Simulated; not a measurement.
# C₂H₉AlOS: geometry relaxation (part 1 of 2)

- system: C₂H₉AlOS
- method: RKS PBE0-D4/def2-SVP

The input holds or restrains some coordinates. Forces given for the steps count only the free coordinates. Figures and captions count atoms from 1; the log counts them from 0 in places.

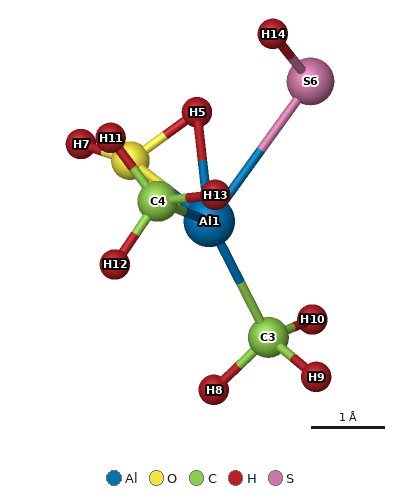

**Figure 1.** The starting structure (ball-and-stick view, seen at an oblique angle; atoms are numbered from 1 in the order of the input). Sticks mark near contacts. Bond lengths as drawn: Al–C 1.99 to 2.00 Å, Al–H 1.90 Å, Al–O 1.82 Å, Al–S 2.43 Å, C–H 1.09 to 1.10 Å, H–O 0.96 to 1.13 Å and H–S 1.33 Å.

Input file:
```yaml
crystal:
  periodic: [false, false, false]
  atoms:
    - {symbol: Al, position_ang: [-0.120100, 0.030300, 0.025700]}
    - {symbol: O, position_ang: [1.094500, 0.989200, 0.992900]}
    - {symbol: C, position_ang: [-1.827500, 1.047300, -0.054700]}
    - {symbol: C, position_ang: [0.238300, -1.920300, 0.246600]}
    - {symbol: H, position_ang: [1.435600, 1.115700, -0.082000]}
    - {symbol: S, position_ang: [1.303900, 0.810400, -1.787100]}
    - {symbol: H, position_ang: [1.568000, 1.473200, 1.671000]}
    - {symbol: H, position_ang: [-2.253100, 1.228000, 0.937900]}
    - {symbol: H, position_ang: [-2.595400, 0.513600, -0.619100]}
    - {symbol: H, position_ang: [-1.724000, 2.030100, -0.528800]}
    - {symbol: H, position_ang: [1.260200, -2.181400, 0.546100]}
    - {symbol: H, position_ang: [-0.420600, -2.328300, 1.018700]}
    - {symbol: H, position_ang: [0.023800, -2.498400, -0.657300]}
    - {symbol: H, position_ang: [2.016600, -0.309300, -1.710000]}
basis:
  gaussian: {orbitals: def2-SVP}
hamiltonian: {xc: pbe0, dispersion: d4}
relax: {f_tol: 0.04, max_steps: 150, escape_saddle: false, constraints: [{distance: [0, 5]}, {distance: [1, 4]}, {distance: [0, 1]}, {distance: [4, 5]}]}
```

Run on 8 threads of Intel Xeon @ 2.60GHz, 23 GiB of memory available, shared host.

Launch command:
```bash
dft run in.yaml --threads 8 --pin off --events-out ev --progress --plain --max-ram 19148MiB
```

The program's output:
```
Functional definition: PBE0
  name "PBE0"
  cite "Adamo & Barone, J. Chem. Phys. 110, 6158 (1999) doi:10.1063/1.478522"
  cite "Perdew, Burke & Ernzerhof, Phys. Rev. Lett. 77, 3865 (1996) doi:10.1103/PhysRevLett.77.3865"
  parent pbe
  parameter a = 0.25
  parameter kappa = 0.804
  parameter beta = 0.06672455060314922
  exchange = (1 - a)*pbe_x(kappa = kappa, mu = beta*pi^2/3) + a*exact_x
  correlation = pbe_c(beta = beta)
1300 factors; integrals over basis functions are off by at most 3.8e-4 eV
mean field evaluation 1: about -21670.1534 eV, gradient 7.2e1 eV
mean field evaluation 2: about -21665.2808 eV, gradient 8.4e1 eV
mean field evaluation 4: about -21681.5648 eV, gradient 3.1e0 eV
mean field evaluation 8: about -21681.6041 eV, gradient 1.0e-1 eV
mean field evaluation 16: about -21681.6042 eV, gradient 2.0e-5 eV
mean field -21681.60415117 eV, -796.7842562365 hartree, gradient 2.0e-5 eV, S^2 0.000000; 0 other end points of the search recorded, 0 dependent functions left out
the calculation of the forces begins
reference -21681.60418097 eV, -796.7842573315 hartree; 29, 29 occupied and 94, 94 virtual orbitals, 1300 factors
relax step   1: F+E_penalty+E_count = -21681.85446815 eV  Δ(F+E_penalty+E_count) = +0.000e0 eV  max|allowed force component| = 1.043e0 eV/Å  Δτ_max = 0.0000 Å  (26 SCF iters, accepted)
  distance Al 0 - S 5 held at 2.433634 Å   reaction = +1.5630e-1 eV/Å
  distance O 1 - H 4 held at 1.134796 Å   reaction = +4.0524e-1 eV/Å
  distance Al 0 - O 1 held at 1.824889 Å   reaction = -9.5188e-1 eV/Å
  distance H 4 - S 5 held at 1.737216 Å   reaction = -1.7654e-1 eV/Å
these checks for a lower state are left out or cut short: starts, cluster_reference, orbital_swaps, neighbouring_geometries, increment
1300 factors; integrals over basis functions are off by at most 3.9e-4 eV
mean field -21681.77924665 eV, -796.7906908765 hartree, gradient 2.7e-5 eV, S^2 0.000000; 0 other end points of the search recorded, 0 dependent functions left out
[... from here on the field's lines of each further geometry are left out, up to the last ...]
relax step   2: F+E_penalty+E_count = -21682.02968070 eV  Δ(F+E_penalty+E_count) = -1.752e-1 eV  max|allowed force component| = 3.686e-1 eV/Å  Δτ_max = 0.1911 Å  (26 SCF iters, accepted)
relax step   3: F+E_penalty+E_count = -21682.05506190 eV  Δ(F+E_penalty+E_count) = -2.538e-2 eV  max|allowed force component| = 5.518e-1 eV/Å  Δτ_max = 0.1333 Å  (27 SCF iters, accepted)
relax step   4: F+E_penalty+E_count = -21682.09252648 eV  Δ(F+E_penalty+E_count) = -3.746e-2 eV  max|allowed force component| = 8.172e-1 eV/Å  Δτ_max = 0.2000 Å  (27 SCF iters, accepted)
relax step   5: F+E_penalty+E_count = -21682.02710456 eV  Δ(F+E_penalty+E_count) = +6.542e-2 eV  max|allowed force component| = 2.720e0 eV/Å  Δτ_max = 0.2000 Å  (28 SCF iters, rejected (line search))
relax step   6: F+E_penalty+E_count = -21682.12436620 eV  Δ(F+E_penalty+E_count) = -3.184e-2 eV  max|allowed force component| = 2.277e-1 eV/Å  Δτ_max = 0.0981 Å  (28 SCF iters, accepted)
relax step   7: F+E_penalty+E_count = -21682.13931471 eV  Δ(F+E_penalty+E_count) = -1.495e-2 eV  max|allowed force component| = 1.363e-1 eV/Å  Δτ_max = 0.1000 Å  (28 SCF iters, accepted)
relax step   8: F+E_penalty+E_count = -21682.14404287 eV  Δ(F+E_penalty+E_count) = -4.728e-3 eV  max|allowed force component| = 7.123e-1 eV/Å  Δτ_max = 0.1448 Å  (28 SCF iters, accepted)
relax step   9: F+E_penalty+E_count = -21682.14001995 eV  Δ(F+E_penalty+E_count) = +4.023e-3 eV  max|allowed force component| = 2.577e-1 eV/Å  Δτ_max = 0.2000 Å  (27 SCF iters, rejected (line search))
relax step  10: F+E_penalty+E_count = -21682.15418476 eV  Δ(F+E_penalty+E_count) = -1.014e-2 eV  max|allowed force component| = 7.703e-2 eV/Å  Δτ_max = 0.1000 Å  (28 SCF iters, accepted)
relax step  11: F+E_penalty+E_count = -21682.15583777 eV  Δ(F+E_penalty+E_count) = -1.653e-3 eV  max|allowed force component| = 4.672e-2 eV/Å  Δτ_max = 0.0248 Å  (29 SCF iters, accepted)
the calculation of the forces begins
reference -21681.90444271 eV, -796.7952917470 hartree; 29, 29 occupied and 94, 94 virtual orbitals, 1300 factors
relax step  12: F+E_penalty+E_count = -21682.15595642 eV  Δ(F+E_penalty+E_count) = -1.186e-4 eV  max|allowed force component| = 3.501e-2 eV/Å  Δτ_max = 0.0108 Å  (29 SCF iters, accepted)
  distance Al 0 - S 5 held at 2.433634 Å   reaction = +2.5793e-1 eV/Å
  distance O 1 - H 4 held at 1.134796 Å   reaction = +2.1125e-1 eV/Å
  distance Al 0 - O 1 held at 1.824889 Å   reaction = -1.3236e0 eV/Å
  distance H 4 - S 5 held at 1.737216 Å   reaction = -5.3134e-1 eV/Å
1300 factors; integrals over basis functions are off by at most 3.9e-4 eV
mean field evaluation 96: about -21681.9044 eV, gradient 4.6e-6 eV
```

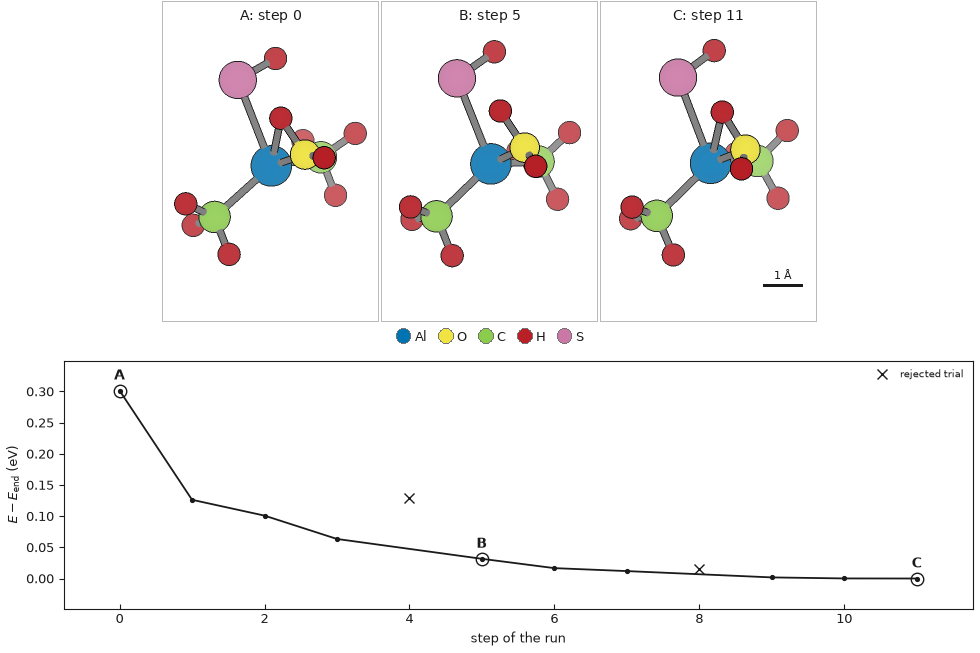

**Figure 2.** Frames of the restrained relaxation (ball-and-stick view, seen at a tilt) above the curves, on which the letters mark them (the first geometry is step 0 here and step 1 in the log).

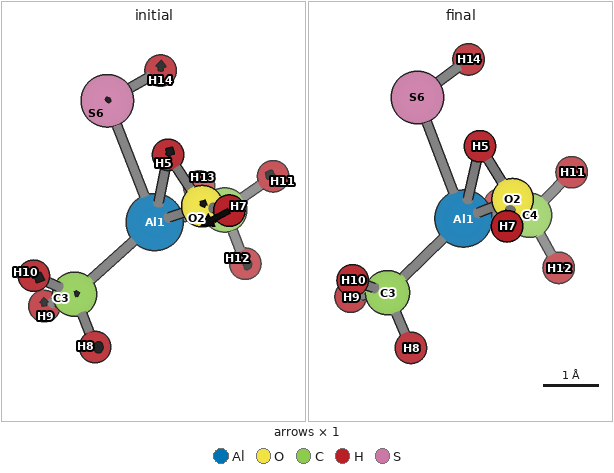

**Figure 3.** Before (left) and after (right) the restrained relaxation, at one scale (ball-and-stick view, seen at a tilt). The black arrows give the displacements, at true length. H7 moves most after the best rigid fit: 0.61 Å. By element the largest moves are H 0.61 Å, O 0.15 Å, C 0.11 Å, S 0.10 Å, Al 0.07 Å. Among the contacts that change: Al1–H5 1.900 → 2.057 Å, Al1–C4 1.996 → 1.953 Å, Al1–C3 1.989 → 1.958 Å, S6–H14 1.330 → 1.352 Å. Among the angles that change: Al1–O2–H7 165.8° → 125.0°, Al1–O2–H5 75.9° → 84.6°, Al1–H5–O2 68.7° → 62.0°. Over 11 geometry steps the energy falls by 0.301 eV. Largest force component: 1 eV/Å at the start, 0.035 eV/Å at the end. The line search rejected the trial steps at points 4, 8 (counted from 0) and went back. (Atoms are counted from 1 in the order of the input.)

```
mean field -21681.90441315 eV, -796.7952906608 hartree, gradient 4.6e-6 eV, S^2 0.000000; 1 other end points of the search recorded, 0 dependent functions left out
the calculation of the forces begins
reference -21681.90444271 eV, -796.7952917470 hartree; 29, 29 occupied and 94, 94 virtual orbitals, 1300 factors
Total energy: -21682.15598598 eV, -796.8045357916 hartree
Atom 0 at    -0.055301     0.003678     0.003117 Å, force    -0.746704    -0.612060    -0.885235 eV/Å
Atom 1 at     1.214617     0.919721     0.940342 Å, force     0.982629     0.722789     0.477188 eV/Å
Atom 2 at    -1.751747     0.982317     0.001486 Å, force     0.001105     0.011691     0.001956 eV/Å
Atom 3 at     0.134871    -1.921882     0.269072 Å, force    -0.002214    -0.007096     0.007658 eV/Å
Atom 4 at     1.640435     1.164555    -0.082642 Å, force     0.010403     0.035586     0.699232 eV/Å
Atom 5 at     1.394506     0.828146    -1.769138 Å, force    -0.231537    -0.172837    -0.340347 eV/Å
Atom 6 at     1.049723     1.709804     1.468631 Å, force    -0.000621     0.017273     0.020560 eV/Å
Atom 7 at    -2.250146     0.953646     0.986384 Å, force     0.000950     0.004910    -0.001367 eV/Å
Atom 8 at    -2.460299     0.542750    -0.720614 Å, force     0.012524    -0.008323    -0.000499 eV/Å
Atom 9 at    -1.632067     2.042845    -0.276814 Å, force    -0.006930     0.006231     0.006000 eV/Å
Atom 10 at     1.190560    -2.231563     0.340549 Å, force     0.000749     0.004507    -0.003740 eV/Å
Atom 11 at    -0.363112    -2.249967     1.197807 Å, force    -0.003173    -0.008041    -0.001331 eV/Å
Atom 12 at    -0.320377    -2.493522    -0.556933 Å, force    -0.004069     0.002818     0.003804 eV/Å
Atom 13 at     2.208537    -0.250428    -1.801347 Å, force    -0.013111     0.002553     0.016122 eV/Å
Dipole moment:     0.131858     0.211517     0.463237 e Å
```

Trajectory as extended XYZ (Å, eV, eV/Å), 12 frames, from step=1 to step=12:
```
14
Properties=species:S:1:pos:R:3:forces:R:3 step=1 energy=-21681.85447
Al   -0.1201    0.0303    0.0257   -1.0431  -0.7619  -0.6191
O     1.0945    0.9892    0.9929    0.5661   0.2853  -0.3204
C    -1.8275    1.0473   -0.0547    0.4205  -0.4218   0.1119
C     0.2383   -1.9203    0.2466   -0.3214   0.5635   0.0277
H     1.4356    1.1157   -0.0820    0.9343   0.6818   0.6195
S     1.3039    0.8104   -1.7871   -0.6619   0.2777   0.1895
H     1.5680    1.4732    1.6710   -0.1293  -0.0294   0.0174
H    -2.2531    1.2280    0.9379   -0.0709   0.0052   0.3225
H    -2.5954    0.5136   -0.6191   -0.2331  -0.2261  -0.2183
H    -1.7240    2.0301   -0.5288    0.2086   0.1583  -0.1158
H     1.2602   -2.1814    0.5461    0.2407   0.1742   0.0545
H    -0.4206   -2.3283    1.0187   -0.2078  -0.1722   0.2912
H     0.0238   -2.4984   -0.6573   -0.1051  -0.0478  -0.3229
H     2.0166   -0.3093   -1.7100    0.4025  -0.4868  -0.0377
14
Properties=species:S:1:pos:R:3:forces:R:3 step=2 energy=-21682.02968
Al   -0.1287    0.0325    0.0098   -0.7688  -0.7551  -0.5283
O     1.1024    1.0000    0.9471    1.0816   0.6651  -0.1298
C    -1.8431    0.9936   -0.0396    0.2035  -0.0714  -0.0553
C     0.1606   -1.9001    0.2717   -0.0555   0.1879   0.0741
H     1.5448    1.1540   -0.0865    0.1853   0.2585   0.7268
S     1.3279    0.8141   -1.7763   -0.1802  -0.1517  -0.1328
H     1.5618    1.4425    1.6659   -0.2683  -0.1427   0.0552
H    -2.2623    1.1673    0.9645    0.0102  -0.0179   0.0594
H    -2.6120    0.4649   -0.6230   -0.0205  -0.0498  -0.0397
H    -1.7023    1.9809   -0.5080   -0.0323   0.0556  -0.0064
H     1.2109   -2.1118    0.5347   -0.0009  -0.0018  -0.0204
H    -0.4653   -2.3236    1.0754   -0.0089   0.0144   0.0154
H    -0.0695   -2.4710   -0.6413   -0.0187  -0.0127  -0.0617
H     2.1748   -0.2432   -1.7945   -0.1265   0.0217   0.0436
```

Time and hardware: the PBE0-D4/def2-SVP run behind this (14 atoms in its input) took 16 s of wall time on 8 threads of Intel Xeon at 2.6 GHz. The machine was shared with other jobs. The program was a development build.
